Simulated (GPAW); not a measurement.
## LiMgBN2: second-harmonic generation and kin

Wanted: χ(2) of LiMgBN2 below and across the gap.

Method: DFT, LDA, plane-wave PAW (GPAW data sets), scalar-relativistic, independent-particle second-harmonic generation, in GPAW 26.7.0.

## (1) The starting structure

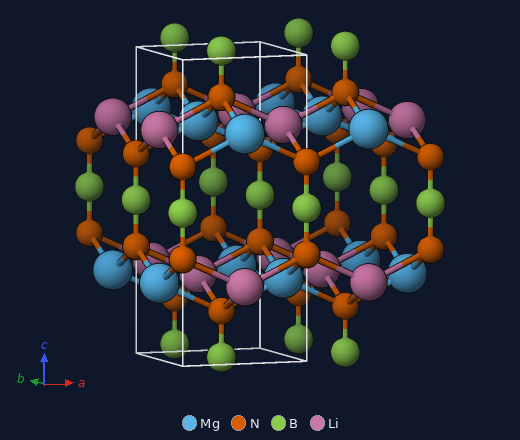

Start, viewed slightly off an axis; magnesium blue, nitrogen orange, boron green, lithium pink. 2×2×1 cells are drawn. This picture shows the conventional cell, with its axes. Some periodic images of atoms are drawn too.

## (2) Ground state

The self-consistent density comes first; it also tells whether there is a gap, which decides the occupations and the need for a Drude term.

This step: DFT, LDA, plane-wave PAW (GPAW data sets), scalar-relativistic, ground state (GPAW 26.7.0).

gs.py reads:

```python
from ase import Atoms
from ase.dft.bandgap import bandgap
from gpaw import GPAW, PW, FermiDirac

atoms = Atoms(['Mg', 'N', 'N', 'B', 'Li'],
              cell=[[-1.909656000000, 1.909656000000, 4.443522000000],
                    [1.909656000000, -1.909656000000, 4.443522000000],
                    [1.909656000000, 1.909656000000, -4.443522000000]],
              scaled_positions=[[0.750000000000, 0.250000000000, 0.500000000000],
                                [0.348736500000, 0.348736500000, 0.000000000000],
                                [0.651263500000, 0.651263500000, 0.000000000000],
                                [0.500000000000, 0.500000000000, 0.000000000000],
                                [0.250000000000, 0.750000000000, 0.500000000000]],
              pbc=[True, True, True])
atoms.calc = GPAW(mode=PW(500), xc='LDA', kpts={'size': (8, 8, 8), 'gamma': True},
                  occupations=FermiDirac(0.05), maxiter=150, txt='gs.txt')
print('energy (eV)', atoms.get_potential_energy())
print('Fermi level (eV)', atoms.calc.get_fermi_level())
print('valence electrons', atoms.calc.get_number_of_electrons())
print('gap (eV)', bandgap(atoms.calc, output=None)[0])
print('direct gap (eV)', bandgap(atoms.calc, direct=True, output=None)[0])
atoms.calc.write('gs.gpw')
```

Launch:

```console
$ OMP_NUM_THREADS=1 python gs.py
```

Numbers of over 12 decimals in the logs are rounded to 6 here.

What it wrote:

```text
__  _  _
 | _ |_)|_||  |
 |__||  | ||/\| - 26.7.0

Versions:
  Python: 3.12.14
  ASE:    3.29.0
  Numpy:  2.5.5
  Scipy:  1.18.1
  Libxc:  7.0.0

Input parameters:
  mode=PW(ecut=500.0),
  kpts=MonkhorstPack(size=(8, 8, 8), gamma=True),
  maxiter=150,
  occupations=Occupations(name='fermi-dirac', width=0.05, fixmagmom=False),
  xc=XC(name='LDA')

Diagonalizing LCAO Hamiltonian
Converting LCAO to pw mode

       N

[...]
|         17 |        12.033 |     0.000 |
|         18 |        13.542 |     0.000 |

Gap: 2.336 eV
Transition (v -> c):
  (s=0, k=58, n=11, [0.50, 0.50, 0.50]) -> (s=0, k=0, n=12, [0.00, 0.00, 0.00])
Direct/indirect transitions are different
Direct gap: 3.235 eV
Transition at: (s=0, k=58, n=11, [0.50, 0.50, 0.50])

--- standard output ---
energy (eV) -33.284859
Fermi level (eV) 2.519904
valence electrons 24.0
gap (eV) 2.335703
direct gap (eV) 3.235096
[key lines of the parts left out:]
Converged in 9 steps
Free energy:     -33.284859
dipole moment: (-13.327788, -11.522903, 28.912181)  # |e|*Ang
```

The job ended after 38 s (1 thread of Arm Neoverse V2, shared host; peak memory 0.2 GiB).

Read-outs, printed or worked out from the files:

| Quantity | Value |
| --- | --- |
| energy | -33.28 eV |
| Fermi energy | 2.520 eV |
| gap on the k-mesh | 2.336 eV |
| direct gap on the mesh | 3.235 eV |
| electrons | 24 |

There is a gap, 2.34 eV on this mesh (points off the mesh can give less).

## (3) Momentum matrix elements

First the matrix elements, on the mesh without point-group folding.

This step: DFT, LDA, plane-wave PAW (GPAW data sets), scalar-relativistic, bands at fixed density, momentum matrix elements (GPAW 26.7.0).

nlo.py reads:

```python
from ase.dft.bandgap import bandgap
from gpaw import GPAW, FermiDirac
from gpaw.nlopt.matrixel import make_nlodata

calc = GPAW('gs.gpw').fixed_density(kpts={'size': (8, 8, 8), 'gamma': False}, nbands=37, convergence={'bands': 31},
                                    occupations=FermiDirac(0.001), symmetry={'point_group': False, 'time_reversal': True}, txt='nlo.txt')
print('gap (eV)', bandgap(calc, output=None)[0])
print('direct gap (eV)', bandgap(calc, direct=True, output=None)[0])
print('top band over the Fermi level (eV)', min(calc.get_eigenvalues(kpt=k)[30] for k in range(len(calc.get_ibz_k_points()))) - calc.get_fermi_level())
calc.write('nlo.gpw', mode='all')
make_nlodata('nlo.gpw', ni=0, nf=31).write('mml.npz')
```

Launch:

```console
$ OMP_NUM_THREADS=1 python nlo.py
```

What it wrote:

```text
Diagonalizing LCAO Hamiltonian
Converting LCAO to pw mode
convergence criteria:
- Maximum integral of absolute [eigenst]ate change: 4e-08 eV^2 / valence electron
maximum number of iterations: 150

SCF iterations
|iter     |      energy | eigst |  dens |
|iter:   1||             | +2.55 |       |
|iter:   2||             | +1.18 |       |
|iter:   3||             | +0.19 |       |
[...]
|iter:  11||             | -6.83 |       |
|iter:  12||             | -7.34 |       |
|iter:  13||             | -7.73c|       |
SCF steps: 13
  __  _  _
 | _ |_)|_||  |
[...]
Versions:
  Python: 3.12.14
  ASE:    3.29.0
  Numpy:  2.5.5
  Scipy:  1.18.1
  Libxc:  7.0.0

Input parameters:
  mode=PW(ecut=500.0),
  convergence={'bands': 31},
  gpts=array([27, 27, 27]),
  kpts=MonkhorstPack(size=(8, 8, 8), gamma=False),
  maxiter=150,
  nbands=37,
  occupations=Occupations(name='fermi-dirac', width=0.001, fixmagmom=False),
  parallel={},
  symmetry=Symmetry(point_group=False),
  xc=XC(name='LDA')

--- standard output ---
gap (eV) 2.415291
direct gap (eV) 3.259459
top band over the Fermi level (eV) 19.403255
At least 0.02 GB of memory is required on master.
Calculating momentum matrix elements for spin channel 0.
16.449280s |----------------------------------------| Time: 8.184s
```

Elapsed: 6.4 min, on 1 thread; peak memory 0.6 GiB.

Numbers from this step:

```
direct gap on the mesh : 3.259 eV
```

## (4) Second-harmonic generation

χ(2) couples two photons to one and vanishes in a crystal with a centre of inversion.

This step: DFT, LDA, plane-wave PAW (GPAW data sets), scalar-relativistic, independent-particle second-harmonic generation (GPAW 26.7.0).

shg.py reads:

```python
import numpy as np
from gpaw.mpi import world
from gpaw.nlopt.basic import NLOData
from gpaw.nlopt.shg import get_shg

nlodata = NLOData.load('mml.npz', comm=world)
w = np.linspace(0.05, 6, 121)
for pol in ['xxz', 'zxx']:
    x = get_shg(nlodata, freqs=w, eta=0.1, pol=pol, eshift=0, gauge='lg', out_name=f'shg_{pol}.npy')
    np.savetxt(f'shg_{pol}.txt', np.c_[w, x[1].real * 1e12, x[1].imag * 1e12], fmt='%.5g', header='eV, Re and Im chi(2) in pm/V')
```

Launch:

```console
$ OMP_NUM_THREADS=1 python shg.py
```

What it wrote:

```text

--- standard output ---
Calculating SHG spectrum (in 1 cores).
Calculation in the lg gauge for element xxz.
At least 67.57 MB of memory is required.
64.979370s |----------------------------------------| Time: 32.473s

Calculating SHG spectrum (in 1 cores).
Calculation in the lg gauge for element zxx.
At least 67.57 MB of memory is required.
65.551331s |----------------------------------------| Time: 32.569s
```

It took 66 s on 1 thread; peak memory 0.11 GiB.

This step gave:

* largest chi(2) component at low energy: 2.723 pm/V
* largest chi(2) at a resonance: 29.78 pm/V

Sum at mesh points, not converged in k. The |χ(2)(−2ω;ω,ω)| by pump photon energy:

```tsv
pump photon energy (eV)	xxz (pm/V)	zxx (pm/V)
0.5	1.36	2.83
1.0	1.83	3.23
1.5	4.30	4.26
2.0	5.10	8.04
2.5	3.43	11.7
3.0	3.25	10.8
3.5	2.92	17.7
4.0	9.05	5.29
4.5	20.7	2.80
5.0	10.7	16.7
5.5	29.6	11.9
6.0	2.75	4.49
```

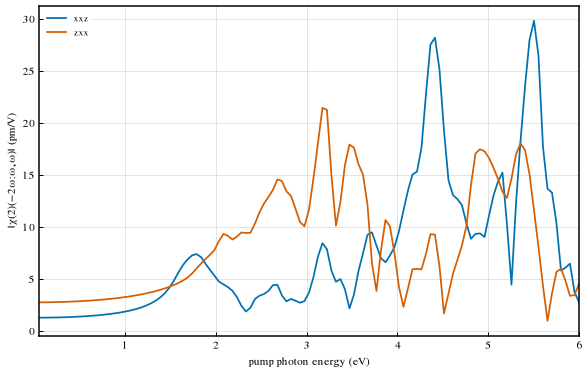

|χ(2)(−2ω;ω,ω)| against pump photon energy.

## (5) Broadening in the shift current, 0.2 eV

This step: DFT, LDA, plane-wave PAW (GPAW data sets), scalar-relativistic, independent-particle shift current (GPAW 26.7.0).

shift.py reads:

```python
import numpy as np
from gpaw.mpi import world
from gpaw.nlopt.basic import NLOData
from gpaw.nlopt.shift import get_shift

nlodata = NLOData.load('mml.npz', comm=world)
w = np.linspace(0.0, 8, 121)
for pol in ['xxz', 'zxx']:
    x = get_shift(nlodata, freqs=w, eta=0.2, pol=pol, eshift=0, Etol=0.01, out_name=f'shift_{pol}.npy')
    np.savetxt(f'shift_{pol}.txt', np.c_[w, x[1].real * 1e6], fmt='%.5g', header='eV, sigma in uA/V^2')
```

Launch:

```console
$ OMP_NUM_THREADS=1 python shift.py
```

What it wrote:

```text

--- standard output ---
Calculating shift current (in 1 cores).
Calculation for element xxz.
At least 67.57 MB of memory is required.
1.38916015625s |----------------------------------------| Time: 0.639s

Calculating shift current (in 1 cores).
Calculation for element zxx.
At least 67.57 MB of memory is required.
1.33203125s |----------------------------------------| Time: 0.639s
```

The job ended after 1.9 s (1 thread; peak memory 0.11 GiB).

This step gave:

* largest shift conductivity in size: 7.1 uA/V²

Sum at mesh points, not converged in k. The shift-current conductivity by photon energy; values in uA/V²:

```tsv
photon energy (eV)	xxz	zxx
0.0	0	0
0.5	2.5e-4	-0.00176
1.0	7.1e-4	-0.00367
1.5	0.00173	-0.00578
2.0	0.00415	-0.00765
2.5	0.0107	-0.00564
3.0	0.0387	0.0374
3.5	0.129	0.297
4.0	0.540	0.0216
4.5	0.241	-0.443
5.0	0.623	-1.66
5.5	0.582	-6.78
6.0	0.356	-3.06
6.5	0.535	-2.98
7.0	-2.23	2.59
7.5	-3.48	3.90
8.0	-3.85	5.24
```

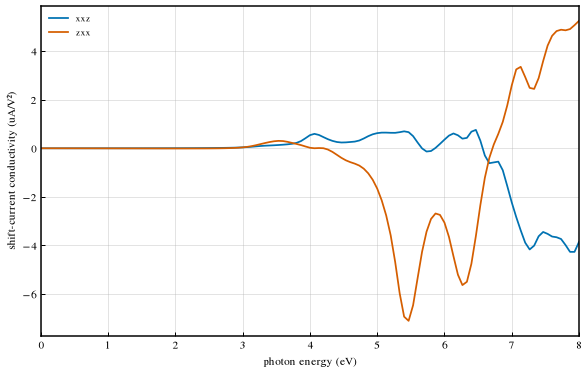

Shift-current conductivity against photon energy.

## (6) Outcome

```json
{"largest chi(2) component at low energy (second-harmonic generation, zxx)": "2.72 pm/V", "largest shift conductivity in size (broadening in the shift current, 0.2 eV)": "7.1 uA/V²"}
```

The largest component at low energy is 2.72 pm/V; the highest resonance of the components run reaches 30 pm/V on the program's fine grid, a height that hangs on mesh and broadening. Heights and fine structure depend on the k-mesh and the broadening typed. These are independent-particle sums without local fields or excitons, and a gap that is too small makes χ(2) too large. Far below the gap xxz and zxx should agree (Kleinman symmetry); they don't here, so these values are doubtful. Second-order sums converge slowly in k, and this mesh is coarse, so single components can be off by a large factor. Besides steps told in other documents, this task had 1 run with a known fault of program or setting; those not told in a step above aren't shown.

[Machine, clock and banner lines and Python warnings are left out of the logs.]

[Logs are printed without paths, hosts, clocks, repeated set-up lines and the standing remarks that a program may print on its own settings, such as how far it seeks lower states.]

[Hosts, paths, dates, database ids (printed as entryN), source tags and the programs' standing remarks are cut or masked in the printed files.]
